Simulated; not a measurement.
# The self-interstitial O_i (8-fold void) in CaO (Fm-3m) at charge 0, part 3 of 3

Wanted: the geometry of O_i (8-fold void) at charge 0 in CaO (Fm-3m), and the states that it brings. We take a cell of 54 host atoms with 1 O put in.

Plane-wave PAW DFT, r2SCAN; relaxation and single points of a defect supercell.

So far. Step 2 (Relaxing the atoms, r2SCAN): After 60 cycles the residual stands at 2.3, against 0.072 at cycle 31 and a least value of 0.0047. The cap of 60 cycles in the input ended the loop. Step 3 (Geometry): Among the atoms that came to bonding distance: O18–O55 1.44 Å (from 2.08).

### Step 4. Levels and charges at this geometry

Level of this step: plane-wave PAW DFT, r2SCAN; single point of a neutral defect supercell on the structure relaxed with r2SCAN; PAW set soft_1.

The relaxed structure is kept and the sampling changed to a 2×2×2 shifted mesh. This run also reports how far each state near the gap is spread.

The sampling is now a 2×2×2 shifted mesh.

The input, q0.point/input.yaml:

```yaml
crystal:
  checkpoint: "../q0.relax_smeared.run"
  host: checkpoint
basis:
  ecutwfc: 500
  xc_grid: 2
hamiltonian:
  xc: r2scan
  pseudopotentials: { kind: paw, paw: { folder: soft_1 } }
kpoints:
  mp_grid: { grid: [2, 2, 2], shift: [0.5, 0.5, 0.5] }
scf:
  occupations: { method: fermi_dirac, width: 0.01 }
  max_iter: 60
output:
  forces: true
  eigenvalues: true
  charged_corrections:
    epsilon: 3.85
    static_epsilon: 16.67
    defect_position: [0.083333, 0.75, 0.75]
  eigenstates: { localisation: true }
  populations: true
  band_densities: [{ bands: [v1, v1] }, { bands: [c1, c1] }]
  write_density: true
  write_potential: true
  volumetric_format: npy
checkpoint:
  read: "../q0.relax_smeared.run"
  write: "../q0.point.run"
  compress: false
  write_wavefunctions: false
  write_every: 100000
```

Launch:

```bash
> dft run input.yaml --threads 4 --pin off --max-ram 15073MiB --backend cpu --events-out ev --progress --plain --runs-dir out
```

Numbers of over 12 decimals in the logs are rounded to 6 here.

What it wrote:

```text
[...]
crystal.checkpoint: the structure is that of <dir>, a `relax` run, at its step 14: its result, under r2scan at a charge of 0 e; 55 atoms read, 0 with a starting moment; crystal.structure_sha256 for this input is
[...]
Crystal: 55 atoms, lattice volume = 744.345 Å³
Basis set: ecut = 500 eV, 18883 PW (Γ), exchange–correlation on 150×150×150 points (8 copies of the dense FFT grid, shifted against one another)
Bands: 274, of which v1, the nominal top of the filled ones, is band 219 counted from 1 (218 counted from 0)
Symmetry: 1 space group operations
[...]
k-points: 4 of 8 (time reversal used)
[...]
Stability of the state it starts from, as read at its close in the unpolarized treatment: not read negative (Ritz values of 1 − χ₀K, real part plus size of imaginary part, from 0.98 to 1.4, by its mixing steps under no symmetry)
[...]
SCF iter   6: F=-65205.200844 eV  HF=-65205.200844 eV  |F-HF|=1.18e-8  |Δ(HF+E_count)|=   5.72e-8  Δρ=1.94e-6  dr2=2.20e-8  dr2_τ=3.57e-9  ethr=2.28e-11  ⟨swp⟩=20.5  Hψ=8443  notcnv=0
SCF 1 converged in 6 iterations: F = -65205.200844 eV  dr2 = 2.20e-8
[...]
SCF converged after 6 iterations
Free energy (F): -65205.200844 eV
[...]
Internal energy: -65205.200844 eV  (E = F + TS)
E sigma→0 (E₀):  -65205.200844 eV
Fermi energy:    9.835693 eV
[...]
--- Forces (eV/Å), atoms counted from 1 ---
  atom   1  Ca    -0.02121067     0.00479692    -0.00433979
  atom   2  O      0.00112586     0.00034376     0.00213914
  [... 2 atoms left out ...]
  atom   5  Ca    -0.00403611     0.02051253     0.00492797
  [... 6 atoms left out ...]
  atom  12  O     -0.00312136    -0.00095351    -0.00214252
  atom  13  Ca    -0.00376621    -0.00409180     0.01282703
  [... 2 atoms left out ...]
  atom  16  O     -0.00143362    -0.00167098     0.00388671
  atom  17  Ca    -0.00200654    -0.00240109    -0.00140848
  atom  18  O      0.01137339     0.01186238     0.02727272
  [... 4 atoms left out ...]
  atom  23  Ca     0.00369353     0.00330530    -0.01279912
  [... 11 atoms left out ...]
  atom  35  Ca     0.02142198    -0.00513431     0.00500692
  [... 18 atoms left out ...]
  atom  54  O     -0.00069316    -0.00356781    -0.00179114
  atom  55  O     -0.01137894    -0.01069998    -0.02683407
  max |Σ_I F_I| component: 1.93e-2 eV/Å
--- Band table (eV) ---
[...]
[... further k-points left out ...]
--- Löwdin populations: 55 sites ---
  site symbol       q [e]
     0     Ca      8.3221
     1      O      7.3673
  [... 2 atoms left out ...]
     4     Ca      8.3221
  [... 6 atoms left out ...]
    11      O      7.3665
    12     Ca      8.3217
  [... 2 atoms left out ...]
    15      O      7.3605
    16     Ca      8.3369
    17      O      6.7424
  [... 4 atoms left out ...]
    22     Ca      8.3217
  [... 11 atoms left out ...]
    34     Ca      8.3221
  [... 18 atoms left out ...]
    53      O      7.3665
    54      O      6.7424
  spilling = 0.018200 (of n_electrons = 438.000000)
--- Band densities, each state counted as filled ---
  window                                       electrons  max residual (eV)  cut levels
  bands: [v1, v1]                               2.000000             2.4e-9           0
  bands: [c1, c1]                               2.000000             1.4e-4           0
```

The job ended after 1.8 min (4 threads of Arm Neoverse V1, shared host; peak memory 4.7 GiB; 7 min of CPU time).

Under r2SCAN at a 2×2×2 shifted mesh the largest force component on this structure is 0.03 eV/Å.

States next to the filling edge at the first k-point, on the run's own zero (eigenstates.tsv). The participation number counts the atoms that a state is spread over, of 55; bands count from 0.

```csv
spin,band,energy (eV),occupation,participation,largest share on,share
both,213,7.163,2.00,22.1,O24,0.06
both,214,7.290,2.00,25.3,O14,0.07
both,215,7.409,2.00,25.9,O46,0.05
both,216,7.415,2.00,16.2,O18,0.15
both,217,7.436,2.00,22.3,O18,0.10
both,218,7.628,2.00,4.9,O18,0.31
both,219,12.192,0.00,45.8,Ca43,0.03
both,220,12.252,0.00,46.9,Ca15,0.03
both,221,12.388,0.00,43.6,Ca43,0.04
both,222,12.658,0.00,45.1,Ca13,0.03
both,223,12.692,0.00,43.4,O18,0.04
```

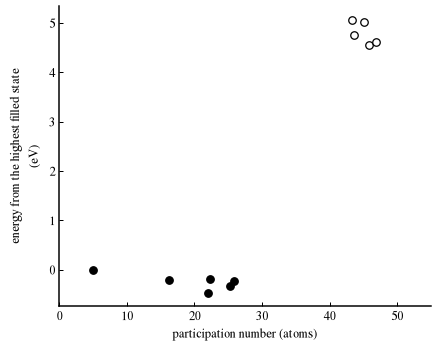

States next to the filling edge at the first k-point: energy against spread. Filled marks are occupied, open marks empty.

Under r2SCAN at the first k-point of a 2×2×2 shifted mesh, the highest filled state is spread over 5 of 55 atoms, and the lowest empty one, 4.56 eV above it, is spread over 46 of 55 atoms.

Löwdin populations of the atoms near the centre, and their excess over far atoms of the same element, which can also hold differences between inequivalent host sites (the log counts sites from 0):

```csv
atom,distance from the centre (Å),electrons,excess
O55,1.52,6.742,-0.627
Ca13,2.01,8.322,-0.012
Ca17,2.09,8.337,0.003
O54,2.11,7.366,-0.003
O12,2.11,7.366,-0.003
O16,2.14,7.361,-0.009
Ca5,2.21,8.322,-0.012
Ca35,2.21,8.322,-0.012
```

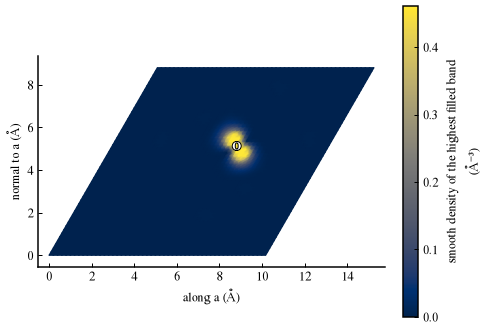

Smooth density of the highest filled band in the ab plane at fractional z = 0.750, through the centre, with atoms of O within 0.45 Å of it.

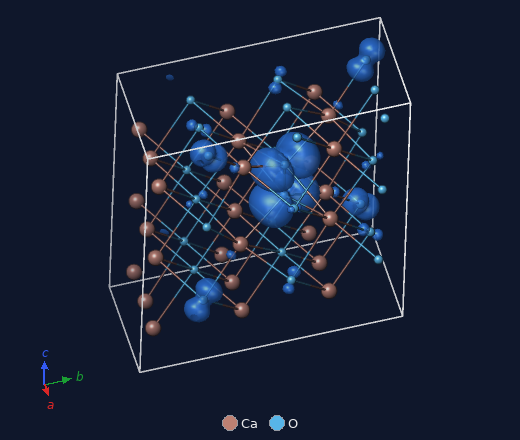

Surface of smooth density of the highest filled band = 0.027 Å⁻³, which holds about 70 % of the integral of its size. Bonds to atoms that aren't drawn are left out.

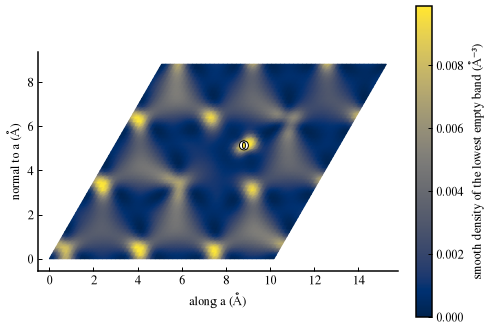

Smooth density of the lowest empty band in the ab plane at fractional z = 0.750, through the centre, with atoms of O within 0.45 Å of it.

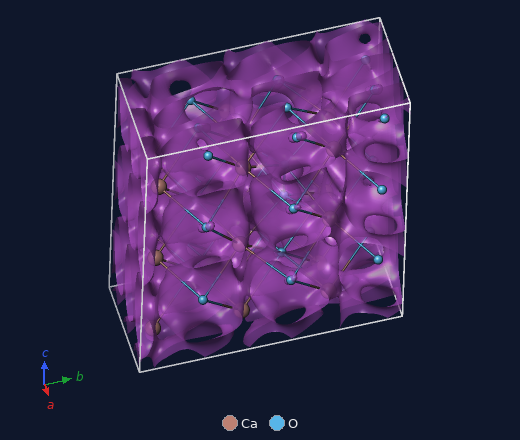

Surface of smooth density of the lowest empty band = 0.0026 Å⁻³, which holds about 70 % of the integral of its size. Bonds to atoms that aren't drawn are left out.

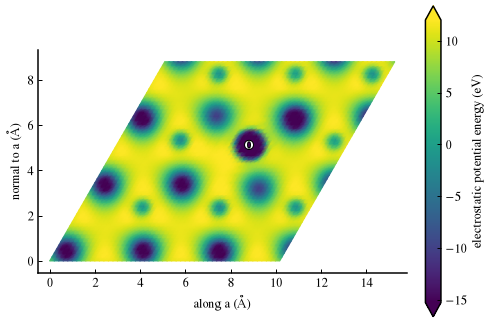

Electrostatic potential energy in the ab plane at fractional z = 0.750, through the centre, with atoms of O within 0.45 Å of it. With pseudopotentials it is smooth inside the atoms' cores, unlike the true potential.

From the caveats of place-levels on the r2SCAN run of this state at a 2×2×2 shifted mesh, each cut to its opening words:

- charge 0: its displacements don't fall off away from the defect: farther atoms stand 0.041 Å off the host's places

### Step 5. What came out

* charge: 0
* total moment: none, the run has no spin polarisation
* energy gained in the first finished relaxation of this state as set up: 4.95 eV, from the start as set up
* largest displacement from the places given at the start: 1.52 Å
* neighbours of O55: O 1.44, Ca 2.17, Ca 2.17, Ca 2.41, Ca 2.43, O 2.73 Å
* highest filled state at the first k-point: spread over 5 of 55 atoms
* lowest empty state at the first k-point: 4.56 eV above it, spread over 46 of 55 atoms

At charge 0 the cell relaxes by 4.95 eV from its start (a figure that depends in part on that start) in its first finished relaxation; after the last one (r2SCAN) atoms stand up to 1.52 Å from the places given at the start; at the first k-point the highest filled state is spread over 5 of 55 atoms and the lowest empty one lies 4.56 eV above it. place-levels (r2SCAN) holds charge 0 at 0 μB (lowest) and 2 μB (1.83 eV over the lowest), and puts (+1/0) at 0.00 eV (with band filling) and (0/−1) at 2.94 eV (no change of the lowest state) above the valence top, with a gap of 4.20 eV. The energy fell by 4.950 eV from the randomly displaced start; against the sites as typed, O55 ends farthest off, by 1.52 Å, once the mean shift is taken out. O55 ends 1.52 Å from where it was put, so the defect's name tells the start alone. Fixed occupations did not converge here, and a width of 0.01 eV did. What this leaves open: r2SCAN makes the gap too small and tends to spread out bound carriers.

[Logs are printed without paths, hosts, clocks, repeated set-up lines and the standing remarks that a program may print on its own settings, such as how far it seeks lower states.]

[Hosts, paths, dates, database ids (printed as entryN), source tags and the programs' standing remarks are cut or masked in the printed files.]

[A defect's name tells the site on which it was built; relaxed atoms can leave that site.]

[For some hosts the program warned that the k-mesh of the response run may be too coarse for force constants and the static dielectric constant; such warnings are not shown here.]
